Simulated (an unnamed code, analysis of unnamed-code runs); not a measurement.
# V_F (0) in a 48-atom cell of ScOF (P2_1/c)

How does the lattice of ScOF (P2_1/c) respond to V_F at charge 0, and which states lie at the filling edge? The model is a cell of 48 host atoms with 1 F taken out.

Program: the unnamed code. Level of theory: plane-wave PAW DFT, PBEsol; relaxation and single points of a defect supercell. Results are calculated unless marked as measured.

## Step 1: The starting structure

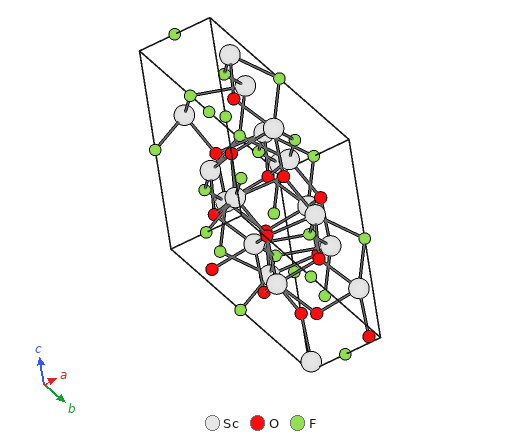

The starting structure, seen slightly off an axis (scandium white, oxygen red, fluorine green). Bonds to atoms that aren't drawn are left out. Some periodic images of atoms are drawn too.

The cell holds 47 atoms: 16 Sc, 16 O and 15 F. Its edges and angles: a = 9.451 Å, b = 8.407 Å, c = 9.451 Å, α = 109.8°, β = 114.3°, γ = 108.8°. It derives from ScOF (space group P2_1/c). Nearest the centre at fractional (0.493, 0.801, 0.635): Sc11 at 2.12 Å, Sc14 at 2.19 Å, Sc1 at 2.26 Å, O21 at 2.54 Å, F43 at 2.56 Å, F46 at 2.72 Å, F45 at 2.72 Å, F37 at 2.76 Å.

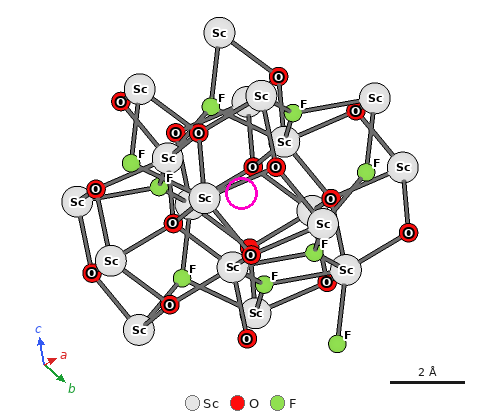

The atoms within 5 Å of the centre. A ring marks the centre wherever it is empty.

Known beforehand: the electronic dielectric constant, principal values (3.32, 3.97, 4.06), and the static one, principal values (9.11, 14.46, 15.47), from a response run on this crystal (DFPT, PBEsol) at that run's own cell.

The cell's shortest repeat is 8.4 Å.

Spin is on, and the cell's moment is fixed at 1 μB.

## Step 2: Relaxation, PBEsol

Each atom starts 0.08 Å or so off its site in a random direction. Forces are taken at the zone centre alone. The electron count is odd, so at least one spin is unpaired; this run locks the moment at 1 μB.

Input file q0_M1.relax_smeared/input.yaml:

```yaml
crystal:
  lattice:
    - [-6.0530124, 5.12448978, 5.14087464]
    - [4.25451339, -5.12448978, 5.1297129]
    - [6.0530124, 5.12448978, -5.14087464]
  atoms:
    - { symbol: Sc, position: [0.38002762, 0.48988169, 0.58187465] }
    - { symbol: Sc, position: [0.38002762, 0.98988169, 0.08187465] }
    - { symbol: Sc, position: [0.88002762, 0.48988169, 0.08187465] }
    - { symbol: Sc, position: [0.88002762, 0.98988169, 0.58187465] }
    - { symbol: Sc, position: [0.09199296, 0.26011831, 0.14014593] }
    - { symbol: Sc, position: [0.09199296, 0.76011831, 0.64014593] }
    - { symbol: Sc, position: [0.59199296, 0.26011831, 0.64014593] }
    - { symbol: Sc, position: [0.59199296, 0.76011831, 0.14014593] }
    - { symbol: Sc, position: [0.11997238, 0.01011831, 0.41812535] }
    - { symbol: Sc, position: [0.11997238, 0.51011831, 0.91812535] }
    - { symbol: Sc, position: [0.61997238, 0.01011831, 0.91812535] }
    - { symbol: Sc, position: [0.61997238, 0.51011831, 0.41812535] }
    - { symbol: Sc, position: [0.40800704, 0.23988169, 0.85985407] }
    - { symbol: Sc, position: [0.40800704, 0.73988169, 0.35985407] }
    - { symbol: Sc, position: [0.90800704, 0.23988169, 0.35985407] }
    - { symbol: Sc, position: [0.90800704, 0.73988169, 0.85985407] }
    - { symbol: O, position: [0.37907509, 0.27782221, 0.64495376] }
    - { symbol: O, position: [0.37907509, 0.77782221, 0.14495376] }
    - { symbol: O, position: [0.87907509, 0.27782221, 0.14495376] }
    - { symbol: O, position: [0.87907509, 0.77782221, 0.64495376] }
    - { symbol: O, position: [0.36713155, 0.47217779, 0.35125288] }
    - { symbol: O, position: [0.36713155, 0.97217779, 0.85125288] }
    - { symbol: O, position: [0.86713155, 0.47217779, 0.85125288] }
    - { symbol: O, position: [0.86713155, 0.97217779, 0.35125288] }
    - { symbol: O, position: [0.12092491, 0.22217779, 0.35504624] }
    - { symbol: O, position: [0.12092491, 0.72217779, 0.85504624] }
    - { symbol: O, position: [0.62092491, 0.22217779, 0.85504624] }
    - { symbol: O, position: [0.62092491, 0.72217779, 0.35504624] }
    - { symbol: O, position: [0.13286845, 0.02782221, 0.64874712] }
    - { symbol: O, position: [0.13286845, 0.52782221, 0.14874712] }
    - { symbol: O, position: [0.63286845, 0.02782221, 0.14874712] }
    - { symbol: O, position: [0.63286845, 0.52782221, 0.64874712] }
    - { symbol: F, position: [0.49316105, 0.30089664, 0.13499776] }
    - { symbol: F, position: [0.49316105, 0.80089664, 0.63499776] }
    - { symbol: F, position: [0.99316105, 0.30089664, 0.63499776] }
    - { symbol: F, position: [0.99316105, 0.80089664, 0.13499776] }
    - { symbol: F, position: [0.33410112, 0.44910336, 0.94226441] }
    - { symbol: F, position: [0.33410112, 0.94910336, 0.44226441] }
    - { symbol: F, position: [0.83410112, 0.44910336, 0.44226441] }
    - { symbol: F, position: [0.83410112, 0.94910336, 0.94226441] }
    - { symbol: F, position: [0.00683895, 0.19910336, 0.86500224] }
    - { symbol: F, position: [0.00683895, 0.69910336, 0.36500224] }
    - { symbol: F, position: [0.50683895, 0.19910336, 0.36500224] }
    - { symbol: F, position: [0.50683895, 0.69910336, 0.86500224] }
    - { symbol: F, position: [0.16589888, 0.05089664, 0.05773559] }
    - { symbol: F, position: [0.16589888, 0.55089664, 0.55773559] }
    - { symbol: F, position: [0.66589888, 0.05089664, 0.55773559] }
    - { symbol: F, position: [0.66589888, 0.55089664, 0.05773559] }
  supercell: [1, 1, 1]
  defects: [{ vacancy: 33 }]
basis:
  ecutwfc: 700
  xc_grid: 2
hamiltonian:
  xc: pbesol
kpoints:
  mp_grid: { grid: [1, 1, 1] }
magnetization:
  spin_polarized: true
  initial_magnetization: 1
  spin_locking: { lock_magnetization: hard }
scf:
  occupations: { method: fermi_dirac, width: 0.01 }
  max_iter: 100
output:
  forces: true
  charged_corrections:
    epsilon: [[3.33, 0.0, -0.09], [0.0, 4.06, 0.0], [-0.09, 0.0, 3.96]]
    static_epsilon: [[9.23, 0.0, -0.78], [0.0, 15.47, 0.0], [-0.78, 0.0, 14.34]]
relax:
  f_tol: 0.01
  max_steps: 80
  random_displacement: { amplitude: 0.08, seed: 7 }
checkpoint:
  write: "../q0_M1.relax_smeared.run"
  compress: false
  write_wavefunctions: true
  write_every: 100000
```

Started as:

```sh
> dft run input.yaml --threads 4 --pin off --max-ram 7536MiB --backend cpu --events-out ev --progress --plain --runs-dir out
```

Numbers of over 12 decimals in the logs are rounded to 6 here.

The program printed:

```text
[... repeated set-up lines and file paths are left out, and long positions are rounded to six places ...]
Engine: dft, x86_64-unknown-linux-gnu
Pseudopotentials: kind: paw
Pseudopotential: Sc, paw, valence charge 11, recommended cutoff 420 eV (normal), Sc.paw
Pseudopotential: O, paw, valence charge 6, recommended cutoff 420 eV (normal), O.paw
Pseudopotential: F, paw, valence charge 7, recommended cutoff 420 eV (normal), F.paw
Functional definition: PBEsol
  exchange = pbesol_x
  correlation = pbesol_c
Crystal: 47 atoms, lattice volume = 542.398 Å³
Basis set: ecut = 700 eV, 22833 PW (Γ), exchange–correlation on 180×150×180 points (8 copies of the dense FFT grid, shifted against one another)
Bands: 236, of which v1, the nominal top of the filled ones, is band 189 counted from 1 (188 counted from 0)
Symmetry: 1 space group operations
k-points: 1
Non-local potential: Sc, projectors of the file, l = 0: 3, l = 1: 2, l = 2: 3, l = 3: 1
Non-local potential: O, projectors of the file, l = 0: 2, l = 1: 2, l = 2: 1
Non-local potential: F, projectors of the file, l = 0: 2, l = 1: 2, l = 2: 1
PAW form: soft (Blöchl's): semilocal exchange-correlation on the pseudo side does not see the compensation charge
PAW frozen core: Sc, regenerated for the run's functional, and the local potential with it (the file was generated under x = pbe(κ = 0.804, μ = 0.219515), c = pbe(β = 0.066725))
PAW frozen core: O, regenerated for the run's functional, and the local potential with it (the file was generated under x = pbe(κ = 0.804, μ = 0.219515), c = pbe(β = 0.066725))
PAW frozen core: F, regenerated for the run's functional, and the local potential with it (the file was generated under x = pbe(κ = 0.804, μ = 0.219515), c = pbe(β = 0.066725))
PAW one-centre angular grid: Sc, 590 points (default); XC on 64 Gauss nodes
PAW one-centre angular grid: O, 110 points (default); XC on 64 Gauss nodes
PAW one-centre angular grid: F, 110 points (default); XC on 64 Gauss nodes
Initial density: superposition of atomic densities (chi_scale 0.1, normalization cell, long waves kept (reshape's long-wave potential 0.34 eV rms))
Starting moments: Σ|m| = 1 μB on 47 of 47 sites
Initial wavefunctions: pseudopotential atomic-orbital guess
Functional: x = pbesol(κ = 0.804, μ = 0.123457), c = pbesol(β = 0.046)
SCF iter   1: F=—  HF=-54815.513461 eV  |F-HF|=—  |Δ(HF+E_count)|=         —  Δρ=1.21e-1 (↑1.21e-1 ↓1.19e-1)  dr2=3.95e2  dr2_m=9.97e-2  M=1.000 μB ∫|m|=1.066 μB  β_m=0.30  ethr=3.10e-3  ⟨swp⟩=6.0  Hψ=1572  notcnv=0  defer=46
preconditioner: auto → Resta (q_TF=auto, 2.568 Å⁻¹)  ε∞=6.7  [insulator: Δε(μ)=0.156 eV  Ē_g=10.568 eV  σ=0.010 eV  W_gap=1.00  n_scr=154 (ndim 8)  ℏωp=25.2 eV  f_vac=0.000  D(μ)=0.08/eV (n_scr^D=0)  ε∞_Penn≈6.7]
spin=Collinear: Resta preconditioning applied to the charge; magnetization (m = ρ↑ − ρ↓) channel mixes plain (no charge-response kernel on spin).
SCF iter   2: F=—  HF=-54823.433316 eV  |F-HF|=—  |Δ(HF+E_count)|=    7.92e0  Δρ=3.00e-2 (↑3.00e-2 ↓2.94e-2)  dr2=5.78e1  dr2_m=3.51e-2  M=1.000 μB ∫|m|=1.035 μB  β_m=0.35  ethr=3.10e-3  ⟨swp⟩=4.0  Hψ=1052  notcnv=0  defer=86
SCF iter   3: F=—  HF=-54841.650290 eV  |F-HF|=—  |Δ(HF+E_count)|=    1.82e1  Δρ=1.91e-2 (↑1.86e-2 ↓1.91e-2)  dr2=2.13e1  dr2_m=1.53e-2  M=1.000 μB ∫|m|=1.037 μB  β_m=0.63  ethr=3.10e-3  ⟨swp⟩=3.5  Hψ=755  notcnv=0  defer=84
SCF iter   4: F=—  HF=-54854.001660 eV  |F-HF|=—  |Δ(HF+E_count)|=    1.24e1  Δρ=9.58e-3 (↑9.58e-3 ↓9.53e-3)  dr2=1.95e0  dr2_m=2.37e-3  M=1.000 μB ∫|m|=1.046 μB  β_m=0.65  ethr=3.10e-3  ⟨swp⟩=3.5  Hψ=812  notcnv=0  defer=84
SCF iter   5: F=—  HF=-54854.243737 eV  |F-HF|=—  |Δ(HF+E_count)|=   2.42e-1  Δρ=3.80e-3 (↑3.70e-3 ↓3.80e-3)  dr2=2.88e-1  dr2_m=8.09e-4  M=1.000 μB ∫|m|=1.043 μB  β_m=0.72  ethr=5.16e-4  ⟨swp⟩=4.0  Hψ=799  notcnv=0  defer=84
SCF iter   6: F=—  HF=-54854.571459 eV  |F-HF|=—  |Δ(HF+E_count)|=         —  Δρ=1.51e-3 (↑1.50e-3 ↓1.51e-3)  dr2=4.85e-2  dr2_m=8.28e-5  M=1.000 μB ∫|m|=1.036 μB  β_m=0.72  ethr=7.64e-5  ⟨swp⟩=5.0  Hψ=737  notcnv=0  defer=84
Mixer restart at iter 6: flushing history
SCF iter   7: F=—  HF=-54854.618016 eV  |F-HF|=—  |Δ(HF+E_count)|=   4.66e-2  Δρ=7.75e-4 (↑7.75e-4 ↓7.74e-4)  dr2=1.75e-2  dr2_m=1.56e-5  M=1.000 μB ∫|m|=1.034 μB  β_m=0.86  ethr=1.29e-5  ⟨swp⟩=3.0  Hψ=722  notcnv=0  defer=84
SCF iter   8: F=—  HF=-54854.626130 eV  |F-HF|=—  |Δ(HF+E_count)|=   8.11e-3  Δρ=6.38e-4 (↑6.38e-4 ↓6.23e-4)  dr2=7.18e-3  dr2_m=1.12e-6  M=1.000 μB ∫|m|=1.033 μB  β_m=0.80  ethr=4.63e-6  ⟨swp⟩=3.5  Hψ=740  notcnv=0  defer=84
SCF iter   9: F=—  HF=-54854.627395 eV  |F-HF|=—  |Δ(HF+E_count)|=   1.27e-3  Δρ=1.35e-4 (↑1.32e-4 ↓1.35e-4)  dr2=5.49e-4  dr2_m=1.25e-6  M=1.000 μB ∫|m|=1.033 μB  β_m=0.90  ethr=1.91e-6  ⟨swp⟩=2.0  Hψ=732  notcnv=0  defer=84
SCF iter  10: F=—  HF=-54854.627716 eV  |F-HF|=—  |Δ(HF+E_count)|=   3.21e-4  Δρ=4.08e-5 (↑4.08e-5 ↓4.05e-5)  dr2=4.23e-5  dr2_m=6.12e-8  M=1.000 μB ∫|m|=1.033 μB  β_m=0.94  ethr=1.46e-7  ⟨swp⟩=2.0  Hψ=709  notcnv=0  defer=84
SCF iter  11: F=—  HF=-54854.627719 eV  |F-HF|=—  |Δ(HF+E_count)|=   2.86e-6  Δρ=3.13e-5 (↑3.13e-5 ↓3.07e-5)  dr2=1.39e-5  dr2_m=4.18e-8  M=1.000 μB ∫|m|=1.033 μB  β_m=0.83  ethr=1.12e-8  ⟨swp⟩=2.0  Hψ=721  notcnv=0  defer=84
SCF iter  12: F=—  HF=-54854.627726 eV  |F-HF|=—  |Δ(HF+E_count)|=   7.51e-6  Δρ=5.73e-6 (↑5.73e-6 ↓5.23e-6)  dr2=6.59e-7  dr2_m=8.40e-9  M=1.000 μB ∫|m|=1.033 μB  β_m=0.89  ethr=3.68e-9  ⟨swp⟩=2.0  Hψ=721  notcnv=0  defer=84
SCF iter  13: F=-54854.627727 eV  HF=-54854.627727 eV  |F-HF|=9.28e-9  |Δ(HF+E_count)|=   3.36e-7  Δρ=2.28e-6 (↑2.24e-6 ↓2.28e-6)  dr2=1.13e-7  dr2_m=3.46e-10  M=1.000 μB ∫|m|=1.033 μB  ethr=1.75e-10  ⟨swp⟩=1.0  Hψ=1327  notcnv=0
SCF 1 converged in 13 iterations: F = -54854.627727 eV  dr2 = 1.13e-7
  greatest PAW one-centre occupation: 0.998 electrons in one spin orbital (limit 2), on the Sc atom at site 15 (counted from 0), in its partial waves of l = 0
relax step   1: F+E_penalty+E_count = -54854.62772661 eV  Δ(F+E_penalty+E_count) = +0.000e0 eV  max|allowed force component| = 1.954e0 eV/Å  Δτ_max = 0.0000 Å  (13 SCF iters, dr2 threshold 2.50e-6 eV, accepted)
[... the SCF cycles and remarks between the steps are left out from here to the last step ...]
relax step   2: F+E_penalty+E_count = -54856.01781624 eV  Δ(F+E_penalty+E_count) = -1.390e0 eV  max|allowed force component| = 8.997e-1 eV/Å  Δτ_max = 0.1246 Å  (7 SCF iters, dr2 threshold 1.00e-4 eV, accepted)
relax step   3: F+E_penalty+E_count = -54856.43551419 eV  Δ(F+E_penalty+E_count) = -4.177e-1 eV  max|allowed force component| = 7.751e-2 eV/Å  Δτ_max = 0.0982 Å  (6 SCF iters, dr2 threshold 5.06e-5 eV, accepted)
relax step   4: F+E_penalty+E_count = -54856.44213595 eV  Δ(F+E_penalty+E_count) = -6.622e-3 eV  max|allowed force component| = 4.165e-2 eV/Å  Δτ_max = 0.0252 Å  (8 SCF iters, dr2 threshold 3.75e-7 eV, accepted)
relax step   5: F+E_penalty+E_count = -54856.44321163 eV  Δ(F+E_penalty+E_count) = -1.076e-3 eV  max|allowed force component| = 1.213e-2 eV/Å  Δτ_max = 0.0158 Å  (7 SCF iters, dr2 threshold 1.08e-7 eV, accepted)
SCF iter   1: F=—  HF=-54856.441991 eV  |F-HF|=—  |Δ(HF+E_count)|=         —  Δρ=6.80e-5 (↑6.80e-5 ↓6.48e-5)  dr2=6.36e-5  dr2_m=4.39e-7  M=1.000 μB ∫|m|=1.036 μB  β_m=0.65  ethr=1.60e-7  ⟨swp⟩=4.0  Hψ=1026  notcnv=0  defer=82
SCF iter   2: F=—  HF=-54856.443259 eV  |F-HF|=—  |Δ(HF+E_count)|=   1.27e-3  Δρ=2.36e-5 (↑2.36e-5 ↓2.26e-5)  dr2=7.83e-6  dr2_m=6.96e-8  M=1.000 μB ∫|m|=1.036 μB  β_m=0.60  ethr=1.69e-8  ⟨swp⟩=2.0  Hψ=731  notcnv=0  defer=82
SCF iter   3: F=—  HF=-54856.443258 eV  |F-HF|=—  |Δ(HF+E_count)|=   6.70e-7  Δρ=7.09e-6 (↑7.09e-6 ↓7.04e-6)  dr2=9.13e-7  dr2_m=4.86e-9  M=1.000 μB ∫|m|=1.036 μB  β_m=0.63  ethr=2.08e-9  ⟨swp⟩=2.0  Hψ=689  notcnv=0  defer=82
SCF iter   4: F=—  HF=-54856.443258 eV  |F-HF|=—  |Δ(HF+E_count)|=   3.11e-8  Δρ=2.85e-6 (↑2.85e-6 ↓2.77e-6)  dr2=1.33e-7  dr2_m=5.25e-10  M=1.000 μB ∫|m|=1.036 μB  β_m=0.72  ethr=2.42e-10  ⟨swp⟩=2.0  Hψ=690  notcnv=0  defer=82
SCF iter   5: F=-54856.443258 eV  HF=-54856.443258 eV  |F-HF|=1.09e-8  |Δ(HF+E_count)|=   5.95e-8  Δρ=9.07e-7 (↑9.07e-7 ↓7.55e-7)  dr2=2.06e-8  dr2_m=3.25e-10  M=1.000 μB ∫|m|=1.036 μB  ethr=2.65e-11  ⟨swp⟩=2.0  Hψ=1523  notcnv=0
SCF 6 converged in 5 iterations: F = -54856.443258 eV  dr2 = 2.06e-8
relax step   6: F+E_penalty+E_count = -54856.44325837 eV  Δ(F+E_penalty+E_count) = -4.674e-5 eV  max|allowed force component| = 1.469e-3 eV/Å  Δτ_max = 0.0025 Å  (5 SCF iters, accepted)
NSCF: frozen V_eff on 1 k-points
the band table was solved once a step of the walk had ended and its energy, with any forces and stress, was formed, with the checks that follow a solve (1949 applications of the Hamiltonian). They found nothing against the state; [...]
SCF converged after 5 iterations
Magnetization: 1.0000 μB (189.0000 up, 188.0000 down)
Absolute magnetization: 1.0379 μB (∫|ρ↑−ρ↓|, with the PAW one-centre terms)
Spin contamination: 0.0012 ħ² per cell (⟨S²⟩ above its minimum at these occupations)
Per-site moments (μB) at R_I (Å): [(0.066802, 0.848984), (0.00226432, 0.847964), (0.00080353, 0.849829), [... 44 left out ...]
Free energy (F): -54856.443258 eV
Harris-Foulkes:  -54856.443258 eV  (|F-HF|=1.09e-8)
Internal energy: -54856.443258 eV  (E = F + TS)
E sigma→0 (E₀):  -54856.443258 eV
Fermi energy:    11.250906 (↑ 11.352615, ↓ 9.524285) eV
--- Per-component energies (eV) ---
  E_band       = -2855.868680
  E_kinetic    = 10124.221213
  E_local      = -26320.684309  (includes V_loc(G=0)·N_el)
  E_nonlocal   = 3153.850192
  E_hartree    = 9346.740081
  E_xc         = -4037.176849
  E_vxc        = -5125.711645  (∫ρ·V_xc dr)
  E_paw        = -20236.077923  (= ΣΔE_a)
  E_vpaw       = -3381.031249  (= ΣTr[D̂ρ^β])
  E_aug_tail   = 0.006100  (compensation charges beyond the density's cutoff)
  E_ewald      = -26890.587409
  E_core_change = 3.265647  (= ΣΔE_core)
  E_smearing   = -0.000000  (= −TS)
  E_closure    = 0.000000  (closes the sum)
  Σ components = -54856.443258   (vs F -54856.443258, Δ=0.00e0)
--- Forces (eV/Å), atoms counted from 1 ---
  atom   1  Sc     0.00070002    -0.00093421     0.00027423
  atom   2  Sc    -0.00016274     0.00028658    -0.00143872
  [... 8 atoms left out ...]
  atom  11  Sc    -0.00083280     0.00036378    -0.00065539
  [... 2 atoms left out ...]
  atom  14  Sc     0.00146922    -0.00017866    -0.00031848
  [... 6 atoms left out ...]
  atom  21  O      0.00116110    -0.00002460     0.00051597
  [... 5 atoms left out ...]
  atom  27  O     -0.00000160     0.00086792     0.00049309
  [... 9 atoms left out ...]
  atom  37  F      0.00022895    -0.00011410     0.00010694
  [... 1 atom left out ...]
  atom  39  F      0.00051109    -0.00014992     0.00049239
  [... 3 atoms left out ...]
  atom  43  F     -0.00035831    -0.00019253     0.00026804
  [... 1 atom left out ...]
  atom  45  F      0.00010113     0.00009076     0.00049928
  atom  46  F     -0.00008954     0.00009382    -0.00040444
  [... 1 atom left out ...]
  max |Σ_I F_I| component: 1.14e-5 eV/Å
--- Band table (eV) ---
  k-point 0 ↑: bands = ["-39.6601", "-39.6497", "-39.6364", "-39.6249", [... 228 left out ...] "13.7206", "13.7578", "13.8715", "13.8800"]
  k-point 0 ↓: bands = ["-39.6558", "-39.6450", "-39.6335", "-39.6227", [... 228 left out ...] "13.7438", "13.8045", "13.9248", "13.9437"]
--- Relaxed structure (6 steps of the walk, 6 accepted, 0 SCFs on fresh bases) ---
  F+E_penalty+E_count = -54856.44325837 eV   max|allowed force component| = 1.469e-3 eV/Å
  atoms:
    - { symbol: Sc, position: [0.377248, 0.487219, 0.582962] }
    - { symbol: Sc, position: [0.378368, 0.990690, 0.080939] }
    [... 8 atoms left out ...]
    - { symbol: Sc, position: [0.619801, 0.011243, 0.919899] }
    [... 2 atoms left out ...]
    - { symbol: Sc, position: [0.405232, 0.739446, 0.355236] }
    [... 6 atoms left out ...]
    - { symbol: O, position: [0.367259, 0.482610, 0.359146] }
    [... 5 atoms left out ...]
    - { symbol: O, position: [0.619846, 0.220473, 0.854059] }
    [... 9 atoms left out ...]
    - { symbol: F, position: [0.331044, 0.946795, 0.438872] }
    [... 1 atom left out ...]
    - { symbol: F, position: [0.831752, 0.950702, 0.938024] }
    [... 3 atoms left out ...]
    - { symbol: F, position: [0.507825, 0.704190, 0.862691] }
    [... 1 atom left out ...]
    - { symbol: F, position: [0.165633, 0.550435, 0.558984] }
    - { symbol: F, position: [0.662785, 0.046910, 0.559319] }
    [... 1 atom left out ...]
```

It took 41 s on 4 threads of Intel Xeon 6975P-C (Granite Rapids), shared host; peak memory 2.1 GiB; 2.6 min of CPU time.

(Part 1 of 2 ends here.)

[Logs are printed without paths, hosts, clocks, repeated set-up lines and the standing remarks that a program may print on its own settings, such as how far it seeks lower states.]

[Hosts, paths, dates, database ids (printed as entryN), source tags and the programs' standing remarks are cut or masked in the printed files.]

[A defect's name tells the site on which it was built; relaxed atoms can leave that site.]

[For some hosts the program warned that the k-mesh of the response run may be too coarse for force constants and the static dielectric constant; such warnings are not shown here.]
